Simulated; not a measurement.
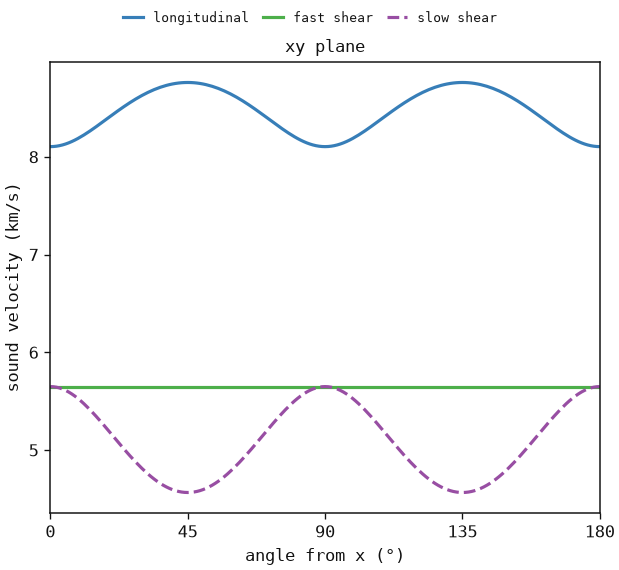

The picture above shows the sound velocities against the direction of travel in the xy plane, from the elastic constants and the density for Si, space group Fd-3m (No. 227).

Structure:
```xyz
2
Lattice="0.0000 2.7219 2.7219 2.7219 0.0000 2.7219 2.7219 2.7219 0.0000" Properties=species:S:1:pos:R:3 pbc="T T T"
Si    2.7219    2.7219    2.7219
Si    4.0828    4.0828    4.0828
```

Method: all-electron LAPW DFT, no spin polarisation; elastic constants in Voigt order on the axes of the given cell. Level: LDA.

k mesh 6×6×6; occupations Fermi–Dirac; smearing width 0.05 eV; potentials all electron LAPW, scalar relativistic; wave cutoff 240 eV; density cutoff 960.1 eV; program settings basis error eV/atom 0.001.

How fast does sound travel along the Cartesian axes?

Along x the longitudinal wave runs at 8.10 km/s and the transverse ones at 5.65 and 5.65 km/s, the same along y and z; along x + y they run at 8.76, 5.65 and 4.57 km/s (density 2.31 g/cm³).

The LDA elastic-constant run behind this (2 atoms in its input) took 8 s of wall time on one thread of AMD EPYC 9R45 (Zen 5), with a peak memory of 0.32 GiB. The host was shared, so the time is rough. The program was a development build.
